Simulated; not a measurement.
# Phonon-limited resistivity of TaS2 (R-3m)

Aim: how strongly do electrons couple to phonons in TaS2 (R-3m), and what resistivity does that give?

Calculated with an electronic-structure code; DFT PBEsol, scalar-relativistic, plane waves, PAW.

### Step 1. The starting structure

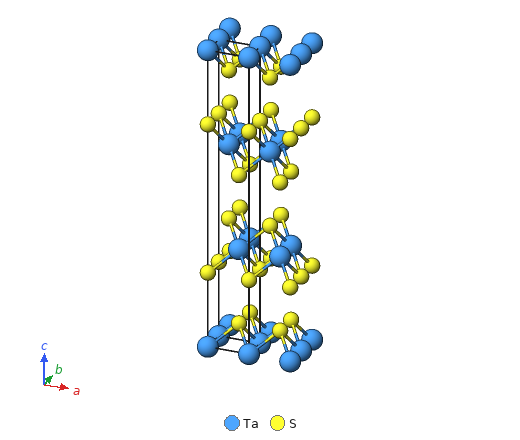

The cell as given, slightly off an axis (tantalum blue, sulfur yellow). 2×2×1 cells are drawn. This picture shows the conventional cell, with its axes. Bonds to atoms that aren't drawn are left out. Some periodic images of atoms are drawn too.

### Step 2. Relaxation

The structure is brought to rest under this functional.

Input file input.yaml:

```yaml
crystal:
  lattice:
    - [1.66, 0.9584014469, 6.0966666667]
    - [-1.66, 0.9584014469, 6.0966666667]
    - [0.0, -1.9168028937, 6.0966666667]
  atoms:
    - { symbol: Ta, position: [0.0, 0.0, 0.0] }
    - { symbol: S, position: [0.25, 0.25, 0.25] }
    - { symbol: S, position: [0.75, 0.75, 0.75] }
kpoints:
  mp_grid: { grid: [12, 12, 12] }
hamiltonian:
  xc: pbesol
scf:
  occupations: { method: gaussian, width: 0.1 }
output:
  forces: true
  stress: true
  eigenvalues: true
  write_density: true
  write_potential: true
  elf: true
  volumetric_format: npy
relax:
  adjacent_minimum: "off"
  f_tol: 0.005
  max_steps: 80
  cell: { stress_tol: 0.05 }
```

Launch:

```
$ dft run input.yaml --threads 4 --pin off --max-ram 10240MiB --backend cpu --events-out ev --progress --plain --runs-dir out
```

Numbers of over 12 decimals in the logs are rounded to 6 here.

The log of the run:

```text
basis.fft_grid_basis auto: the FFT boxes are laid along the combinations [[1, -1, 0], [0, 1, 0], [0, -1, 1]] of the cell's own vectors, 3.320, 6.391 and 3.320 Å long. The dense box has 24×45×24 points. Along the cell's own vectors, as sized, it would have 45×45×45, 3.52 times as many. Of the 12 symmetry operations that the crystal satisfies within crystal.symmetry.tolerance (time reversal apart; of a slab, those that [...]
Engine: dft, aarch64-unknown-linux-gnu
Pseudopotentials: kind: paw
Pseudopotential: Ta, paw, valence charge 13, recommended cutoff 420 eV (normal), Ta.paw
Pseudopotential: S, paw, valence charge 6, recommended cutoff 420 eV (normal), S.paw
Functional definition: PBEsol
  exchange = pbesol_x
  correlation = pbesol_c
Crystal: 3 atoms, lattice volume = 58.197 Å³
Basis set: ecut = 420 eV, 1161 PW (Γ), FFT grids on a1−a2, a2, −a2+a3, exchange–correlation on 48×90×48 points (8 copies of the dense FFT grid, shifted against one another)
Bands: 17, of which v1, the nominal top of the filled ones, is band 13 counted from 1 (12 counted from 0)
Symmetry: 12 space group operations
Space group: R-3m (ITA 166), of the structure as read, at distance tolerance 3.9e-5 Å
k-points: 189 of 1728
Non-local potential: Ta, projectors of the file, l = 0: 3, l = 1: 2, l = 2: 2, l = 3: 1
Non-local potential: S, projectors of the file, l = 0: 2, l = 1: 2, l = 2: 2
PAW form: soft (Blöchl's): semilocal exchange-correlation on the pseudo side does not see the compensation charge
PAW frozen core: Ta, regenerated for the run's functional, and the local potential with it (the file was generated under x = pbe(κ = 0.804, μ = 0.219515), c = pbe(β = 0.066725))
PAW frozen core: S, regenerated for the run's functional, and the local potential with it (the file was generated under x = pbe(κ = 0.804, μ = 0.219515), c = pbe(β = 0.066725))
PAW one-centre angular grid: Ta, 590 points (default); XC on 64 Gauss nodes
PAW one-centre angular grid: S, 110 points (default); XC on 64 Gauss nodes
Initial density: superposition of atomic densities (neutral atoms: chi_scale 0, normalization atom), corrected by the library's trained network
Initial wavefunctions: pseudopotential atomic-orbital guess
Functional: x = pbesol(κ = 0.804, μ = 0.123457), c = pbesol(β = 0.046)
SCF iter   1: F=—  HF=-11579.569270 eV  |F-HF|=—  |Δ(HF+E_count)|=         —  Δρ=6.38e-3  dr2=4.27e-2  ethr=1.77e-3  ⟨swp⟩=5.1  Hψ=17526  notcnv=0
preconditioner: auto → LDOS  [metal: Δε(μ)=0.004 eV  Ē_g=8.817 eV  σ=0.100 eV  W_gap=0.02  n_scr=16 (ndim 8)  ℏωp=20.1 eV  f_vac=0.019  D(μ)=1.38/eV (n_scr^D=4)  β→1.0]
SCF iter   2: F=—  HF=-11579.562527 eV  |F-HF|=—  |Δ(HF+E_count)|=   6.74e-3  Δρ=3.41e-3  dr2=7.31e-3  ethr=1.71e-4  ⟨swp⟩=2.0  Hψ=6091  notcnv=0
SCF iter   3: F=—  HF=-11579.560415 eV  |F-HF|=—  |Δ(HF+E_count)|=   2.11e-3  Δρ=5.87e-4  dr2=2.75e-4  ethr=2.92e-5  ⟨swp⟩=2.0  Hψ=4803  notcnv=0
SCF iter   4: F=—  HF=-11579.560350 eV  |F-HF|=—  |Δ(HF+E_count)|=   6.49e-5  Δρ=1.37e-4  dr2=2.63e-5  ethr=1.10e-6  ⟨swp⟩=2.0  Hψ=4789  notcnv=0
SCF iter   5: F=—  HF=-11579.560327 eV  |F-HF|=—  |Δ(HF+E_count)|=   2.36e-5  Δρ=2.51e-5  dr2=2.13e-7  ethr=1.05e-7  ⟨swp⟩=2.0  Hψ=4079  notcnv=0
SCF iter   6: F=-11579.560327 eV  HF=-11579.560327 eV  |F-HF|=5.29e-9  |Δ(HF+E_count)|=   5.76e-8  Δρ=5.51e-6  dr2=1.64e-8  ethr=4.00e-10  ⟨swp⟩=11.2  Hψ=23923  notcnv=0
SCF 1 converged in 6 iterations: F = -11579.560327 eV  dr2 = 1.64e-8
  greatest PAW one-centre occupation: 1.000 electrons in one spin orbital (limit 2), on the Ta atom at site 0 (counted from 0), in its partial waves of l = 0
relax step   1: F+E_penalty+E_count = -11579.56032680 eV  Δ(F+E_penalty+E_count) = +0.000e0 eV  max|allowed force component| = 2.251e-1 eV/Å  Δτ_max = 0.0000 Å  P = +1.336 GPa  Ω = 58.197 Å³  (6 SCF iters, dr2 threshold 1.00e-7 eV, accepted)
Crystal: 3 atoms, lattice volume = 58.214 Å³
Initial density: handed on by an earlier stage of this run
Initial wavefunctions: those handed on with the density
iter 1 solved again at ethr=2.32e-6 eV; its pass at ethr=3.10e-3 eV (dr2=5.80e-4 eV) is discarded
SCF iter   1: F=—  HF=-11579.562130 eV  |F-HF|=—  |Δ(HF+E_count)|=         —  Δρ=9.99e-4  dr2=5.73e-4  ethr=2.32e-6  ⟨swp⟩=3.0  Hψ=19452  notcnv=0
preconditioner: auto → LDOS  [metal: Δε(μ)=0.020 eV  Ē_g=8.807 eV  σ=0.100 eV  W_gap=0.11  n_scr=16 (ndim 8)  ℏωp=20.1 eV  f_vac=0.016  D(μ)=1.36/eV (n_scr^D=4)  β→1.0]
SCF iter   2: F=—  HF=-11579.561999 eV  |F-HF|=—  |Δ(HF+E_count)|=   1.31e-4  Δρ=3.48e-4  dr2=1.07e-4  ethr=2.29e-6  ⟨swp⟩=2.0  Hψ=4815  notcnv=0
SCF iter   3: F=—  HF=-11579.561943 eV  |F-HF|=—  |Δ(HF+E_count)|=   5.63e-5  Δρ=9.73e-5  dr2=1.22e-5  ethr=4.27e-7  ⟨swp⟩=2.1  Hψ=4688  notcnv=0
SCF iter   4: F=-11579.561939 eV  HF=-11579.561939 eV  |F-HF|=1.03e-7  |Δ(HF+E_count)|=   3.26e-6  Δρ=1.66e-5  dr2=2.18e-7  ethr=1.20e-9  ⟨swp⟩=9.0  Hψ=25400  notcnv=0
SCF 2 converged in 4 iterations: F = -11579.561939 eV  dr2 = 2.18e-7
relax step   2: F+E_penalty+E_count = -11579.56193931 eV  Δ(F+E_penalty+E_count) = -1.613e-3 eV  max|allowed force component| = 1.501e-1 eV/Å  Δτ_max = 0.0198 Å  P = -0.476 GPa  Ω = 58.214 Å³  energy of the carried Pulay correction = -2.600e-6 eV  (4 SCF iters, dr2 threshold 3.00e-7 eV, accepted)
Crystal: 3 atoms, lattice volume = 58.629 Å³
Basis set: ecut = 420 eV, 1179 PW (Γ), FFT grids on a1−a2, a2, −a2+a3, exchange–correlation on 48×90×48 points (8 copies of the dense FFT grid, shifted against one another)
iter 1 solved again at ethr=8.02e-6 eV; its pass at ethr=3.10e-3 eV (dr2=2.01e-3 eV) is discarded
SCF iter   1: F=—  HF=-11579.564077 eV  |F-HF|=—  |Δ(HF+E_count)|=         —  Δρ=9.95e-4  dr2=1.90e-3  ethr=8.02e-6  ⟨swp⟩=2.2  Hψ=17631  notcnv=0
preconditioner: auto → LDOS  [metal: Δε(μ)=0.013 eV  Ē_g=8.822 eV  σ=0.100 eV  W_gap=0.07  n_scr=16 (ndim 8)  ℏωp=20.0 eV  f_vac=0.020  D(μ)=1.37/eV (n_scr^D=4)  β→1.0]
SCF iter   2: F=—  HF=-11579.563860 eV  |F-HF|=—  |Δ(HF+E_count)|=   2.17e-4  Δρ=6.97e-4  dr2=6.94e-4  ethr=7.58e-6  ⟨swp⟩=2.0  Hψ=4451  notcnv=0
SCF iter   3: F=—  HF=-11579.563700 eV  |F-HF|=—  |Δ(HF+E_count)|=   1.59e-4  Δρ=1.06e-4  dr2=1.40e-5  ethr=2.78e-6  ⟨swp⟩=2.0  Hψ=4480  notcnv=0
SCF iter   4: F=—  HF=-11579.563673 eV  |F-HF|=—  |Δ(HF+E_count)|=   2.79e-5  Δρ=2.42e-5  dr2=6.99e-7  ethr=5.59e-8  ⟨swp⟩=2.0  Hψ=4727  notcnv=0
SCF iter   5: F=-11579.563673 eV  HF=-11579.563673 eV  |F-HF|=6.65e-9  |Δ(HF+E_count)|=   2.16e-8  Δρ=4.68e-6  dr2=1.46e-8  ethr=1.20e-9  ⟨swp⟩=10.1  Hψ=23214  notcnv=0
SCF 3 converged in 5 iterations: F = -11579.563673 eV  dr2 = 1.46e-8
relax step   3: F+E_penalty+E_count = -11579.56367260 eV  Δ(F+E_penalty+E_count) = -1.733e-3 eV  max|allowed force component| = 4.380e-3 eV/Å  Δτ_max = 0.0158 Å  P = -0.061 GPa  Ω = 58.629 Å³  energy of the carried Pulay correction = -6.649e-5 eV  (5 SCF iters, dr2 threshold 3.00e-7 eV, accepted)
[...]
relax step   4: F+E_penalty+E_count = -11579.56369881 eV  Δ(F+E_penalty+E_count) = -2.621e-5 eV  max|allowed force component| = 1.423e-3 eV/Å  Δτ_max = 0.0014 Å  P = +0.017 GPa  Ω = 58.646 Å³  energy of the carried Pulay correction = -6.905e-5 eV  (4 SCF iters, dr2 threshold 2.42e-8 eV, accepted)
Initial wavefunctions: pseudopotential atomic-orbital guess (no wavefunctions were taken with the density)
iter 1 solved again at ethr=2.82e-7 eV; its pass at ethr=3.10e-3 eV (dr2=7.05e-5 eV) is discarded
SCF iter   1: F=—  HF=-11579.563752 eV  |F-HF|=—  |Δ(HF+E_count)|=         —  Δρ=8.90e-5  dr2=1.12e-7  ethr=2.82e-7  ⟨swp⟩=3.0  Hψ=26055  notcnv=0
preconditioner: auto → LDOS  [metal: Δε(μ)=0.010 eV  Ē_g=8.821 eV  σ=0.100 eV  W_gap=0.06  n_scr=16 (ndim 8)  ℏωp=20.0 eV  f_vac=0.019  D(μ)=1.37/eV (n_scr^D=4)  β→1.0]
SCF iter   2: F=—  HF=-11579.563774 eV  |F-HF|=—  |Δ(HF+E_count)|=   2.13e-5  Δρ=1.89e-6  dr2=4.46e-9  ethr=4.48e-10  ⟨swp⟩=2.2  Hψ=4931  notcnv=0
SCF iter   3: F=—  HF=-11579.563774 eV  |F-HF|=—  |Δ(HF+E_count)|=  8.29e-10  Δρ=1.20e-6  dr2=1.99e-9  ethr=1.78e-11  ⟨swp⟩=2.0  Hψ=4950  notcnv=0
SCF iter   4: F=—  HF=-11579.563774 eV  |F-HF|=—  |Δ(HF+E_count)|=  3.84e-10  Δρ=4.30e-7  dr2=2.86e-10  ethr=7.96e-12  ⟨swp⟩=2.2  Hψ=4182  notcnv=0
SCF iter   5: F=-11579.563774 eV  HF=-11579.563774 eV  |F-HF|=1.46e-11  |Δ(HF+E_count)|=  4.91e-11  Δρ=1.07e-7  dr2=1.31e-11  ethr=1.00e-12  ⟨swp⟩=5.3  Hψ=16393  notcnv=0
SCF 5 converged in 5 iterations: F = -11579.563774 eV  dr2 = 1.31e-11
relax step   5: F+E_penalty+E_count = -11579.56377374 eV  Δ(F+E_penalty+E_count) = -7.493e-5 eV  max|allowed force component| = 1.413e-3 eV/Å  Δτ_max = 0.0000 Å  P = +0.018 GPa  Ω = 58.646 Å³  stress off target by 3.48e-2 GPa  SCF on the basis re-selected at this cell (its energy is not comparable with the rows above)  (5 SCF iters)
basis re-selected at this cell: Δ(F+E_penalty+E_count) = -7.493e-5 eV, ΔP = +0.002 GPa vs the last step (what re-selecting the basis moved, of the pressure what is left beyond the Pulay correction that the steps carried, after the strain that the cell walked since its last selection, with what the two solves' SCF thresholds leave and, on support functions, any second-order correction that the steps lacked; it is no m [...]
SCF converged after 5 iterations
Free energy (F): -11579.563774 eV
Harris-Foulkes:  -11579.563774 eV  (|F-HF|=1.46e-11)
Internal energy: -11579.556924 eV  (E = F + TS)
E sigma→0 (E₀):  -11579.560349 eV
Entropy (-TS):   -0.006850 eV (-2.283 meV/atom)
Fermi energy:    10.090489 eV
--- Per-component energies (eV) ---
  E_band       = -197.553315
  E_kinetic    = 580.366854
  E_local      = -1491.057782  (includes V_loc(G=0)·N_el)
  E_nonlocal   = 74.313012
  E_hartree    = 571.740233
  E_xc         = -409.846313
  E_vxc        = -379.331232  (∫ρ·V_xc dr)
  E_paw        = -9440.933308  (= ΣΔE_a)
  E_vpaw       = -125.324694  (= ΣTr[D̂ρ^β])
  E_aug_tail   = 0.000138  (compensation charges beyond the density's cutoff)
  E_ewald      = -1464.477303
  E_core_change = 0.337545  (= ΣΔE_core)
  E_smearing   = -0.006850  (= −TS)
  E_closure    = -0.000000  (closes the sum)
  Σ components = -11579.563774   (vs F -11579.563774, Δ=0.00e0)
--- Forces (eV/Å), atoms counted from 1 ---
  atom   1  Ta     0.00000000     0.00000000    -0.00000000
  atom   2  S      0.00000000    -0.00000000    -0.00141276
  atom   3  S     -0.00000000     0.00000000     0.00141276
  max |Σ_I F_I| component: 1.05e-30 eV/Å
--- Stress (GPa, compression-positive) ---
        0.010131       0.000000       0.000000
        0.000000       0.010131       0.000000
        0.000000       0.000000       0.034767
  P = ⅓ Tr σ = 0.0183 GPa (0.183 kbar)
--- Band table (eV; the first three rows and the last of 189) ---
  k-point 0: bands = [... 9 lower, 8.5346, 9.5481, 9.5481, 10.0785, 10.2508, 10.2508, 14.1385, 14.1385]
  k-point 1: bands = [... 9 lower, 8.6323, 8.6960, 9.0788, 10.0844, 10.6288, 10.7531, 13.8352, 14.0956]
  k-point 2: bands = [... 9 lower, 7.3195, 8.5304, 8.6250, 9.8790, 11.1097, 11.3980, 13.6688, 14.0638]
  k-point 188: bands = [... 9 lower, 6.5117, 9.4369, 9.4369, 10.2724, 10.2724, 10.9879, 14.2455, 14.2455]
--- Relaxed structure (4 steps of the walk, 4 accepted, 1 SCFs on fresh bases) ---
  F+E_penalty+E_count = -11579.56377374 eV   max|allowed force component| = 1.413e-3 eV/Å   (the final SCF, on the basis selected at the relaxed cell)
  cell:  # Å, volume = 58.6461 Å³
    - [1.660228, 0.958533, 6.142044]
    - [-1.660228, 0.958533, 6.142044]
    - [1.7102517762123406e-18, -1.917066, 6.142044]
  atoms:
    - { symbol: Ta, position: [0, 0, 0] }
    - { symbol: S, position: [0.249856, 0.249856, 0.249856] }
    - { symbol: S, position: [0.750144, 0.750144, 0.750144] }
```

It took 13 s on 4 threads of Arm Neoverse V2, shared host; peak memory 0.49 GiB.

This run has no spin polarisation although its electron count is odd.

Relaxation path:

| step | energy less that of the first step (eV) | largest force component (eV/Å) | pressure (GPa) | volume (Å³) |
| --- | --- | --- | --- | --- |
| 1 | 0.0000 | 0.2251 | 1.34 | 58.20 |
| 2 | -0.0016 | 0.1501 | -0.48 | 58.21 |
| 3 | -0.0033 | 0.0044 | -0.06 | 58.63 |
| 4 | -0.0034 | 0.0014 | 0.02 | 58.65 |
| 5* | -0.0034 | 0.0014 | 0.02 | 58.65 |

Relaxation steps marked * repeat the geometry before them on a plane-wave basis chosen anew for their cell, so energy and pressure can jump there.

The run keeps the 12 symmetry operations that it works with, so distortions that break them were not tested.

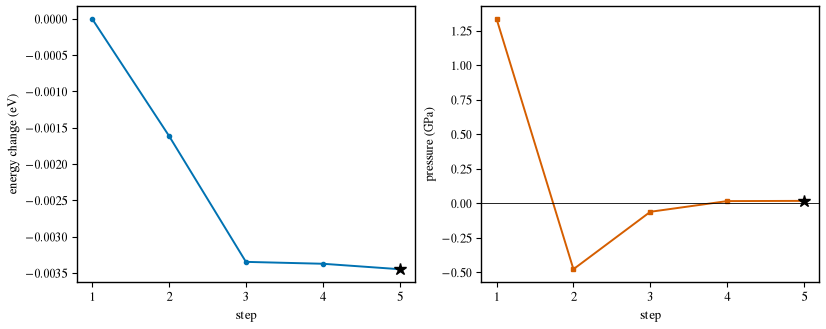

Energy and pressure along the relaxation. Stars mark steps on a basis chosen anew.

| conventional cell, symmetrised | before | after | change |
| --- | --- | --- | --- |
| a (Å) | 3.320 | 3.320 | +0.0 % |
| b (Å) | 3.320 | 3.320 | +0.0 % |
| c (Å) | 18.290 | 18.426 | +0.7 % |
| volume (Å³/atom) | 19.40 | 19.55 | +0.8 % |

Final coordinates:

```xyz
3
Lattice="1.6602 0.9585 6.1420 -1.6602 0.9585 6.1420 0.0000 -1.9171 6.1420" Properties=species:S:1:pos:R:3 pbc="T T T"
Ta    0.0000    0.0000    0.0000
S     0.0000    0.0000    4.6039
S     0.0000    0.0000   13.8222
```

This step gave:

```
pressure          : 0.01834 GPa
volume per atom   : 19.55 Å³
metallic on mesh  : yes
gap on the k-mesh : 0 eV
```

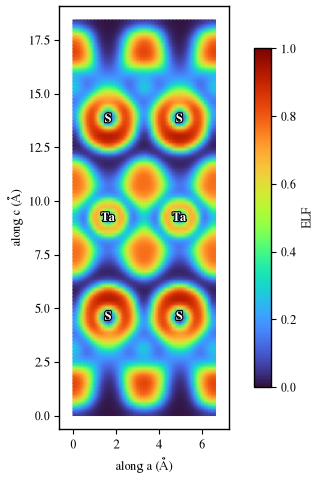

ELF in the ac plane of the conventional cell at fractional y = 0.000, with atoms of Ta and S within 0.2 Å of it. It is the smooth field of the valence electrons, not physical close to the nuclei. The map starts off the cell's origin, so that atoms lie inside it.

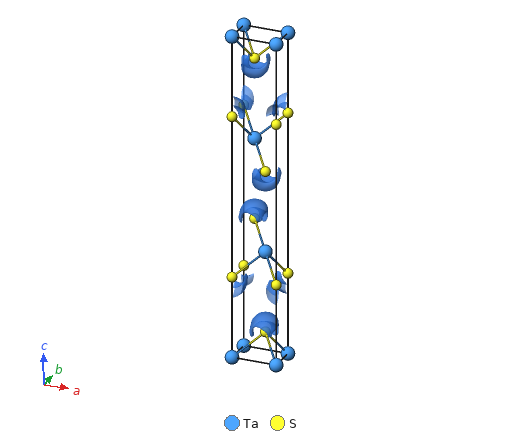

Surface of ELF = 0.85. Bonds to atoms that aren't drawn are left out.

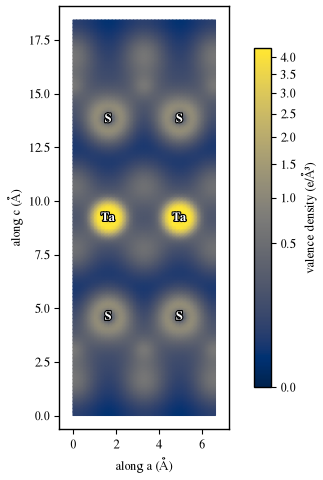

Valence density in the ac plane of the conventional cell at fractional y = 0.000, with atoms of Ta and S within 0.2 Å of it. It is the smooth field of the valence electrons, not physical close to the nuclei. The map starts off the cell's origin, so that atoms lie inside it. The colour scale is stretched toward low values.

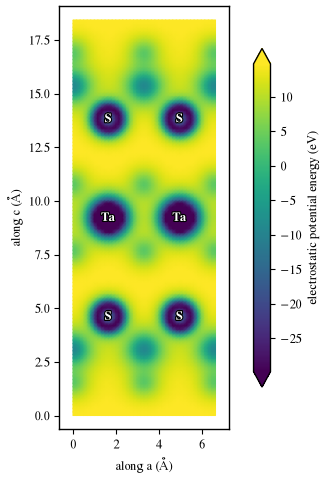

Electrostatic potential energy in the ac plane of the conventional cell at fractional y = 0.000, with atoms of Ta and S within 0.2 Å of it. With pseudopotentials it is smooth inside the atoms' cores, unlike the true potential. The map starts off the cell's origin, so that atoms lie inside it.

The largest force is now 0.0014 eV/Å and the largest stress component 0.035 GPa.

### Step 3. Tight relaxation

Phonons are second derivatives about the minimum, so the remaining forces must be small: the thresholds are tightened.

Input file input.yaml:

```yaml
crystal:
  lattice:
    - [1.6602276898, 0.9585329036, 6.1420441682]
    - [-1.6602276898, 0.9585329036, 6.1420441682]
    - [0.0, -1.9170658072, 6.1420441682]
  atoms:
    - { symbol: Ta, position: [0.0, 0.0, 0.0] }
    - { symbol: S, position: [0.2498564502, 0.2498564502, 0.2498564502] }
    - { symbol: S, position: [0.7501435498, 0.7501435498, 0.7501435498] }
kpoints:
  mp_grid: { grid: [9, 9, 9] }
hamiltonian:
  xc: pbesol
scf:
  occupations: { method: methfessel_paxton, width: 0.2 }
output:
  forces: true
  stress: true
  eigenvalues: true
relax:
  adjacent_minimum: "off"
  f_tol: 0.001
  max_steps: 60
  cell: { stress_tol: 0.01 }
```

The log of the run:

```text
[the first part of the log is left out]
  E_paw        = -9440.914989  (= ΣΔE_a)
  E_vpaw       = -125.300987  (= ΣTr[D̂ρ^β])
  E_aug_tail   = 0.000138  (compensation charges beyond the density's cutoff)
  E_ewald      = -1465.457996
  E_core_change = 0.337545  (= ΣΔE_core)
  E_smearing   = 0.000804  (= −TS)
  E_closure    = -0.000000  (closes the sum)
  Σ components = -11579.557072   (vs F -11579.557072, Δ=0.00e0)
[...]
--- Stress (GPa, compression-positive) ---
       -0.007098       0.000000       0.000000
        0.000000      -0.007098       0.000000
        0.000000       0.000000      -0.002071
  P = ⅓ Tr σ = -0.0054 GPa (-0.054 kbar)
--- Band table (eV; the first three rows and the last of 85) ---
[...]
--- Relaxed structure (3 steps of the walk, 3 accepted, 1 SCFs on fresh bases) ---
[...]
cell:  # Å, volume = 58.6389 Å³
    - [1.660459, 0.958667, 6.139584]
    - [-1.660459, 0.958667, 6.139584]
    - [0, -1.917333, 6.139584]
  atoms:
    - { symbol: Ta, position: [0, 0, 0] }
    - { symbol: S, position: [0.249799, 0.249799, 0.249799] }
    - { symbol: S, position: [0.750201, 0.750201, 0.750201] }
```

It took 4.1 s on 4 threads; peak memory 0.41 GiB.

Little changed from the start: no atom moved by 0.005 Å and no cell edge by 0.1 %.

Numbers from this step:

```
pressure : -0.005422 GPa
```

The largest force is now 5.3e-6 eV/Å and the largest stress component 0.0071 GPa, small enough for phonons.

(Part 1 of 5 ends here.)

[Logs are printed without paths, hosts, clocks, repeated set-up lines and the standing remarks that a program may print on its own settings, such as how far it seeks lower states.]

[Hosts, paths, dates, database ids (printed as entryN), source tags and the programs' standing remarks are cut or masked in the printed files.]
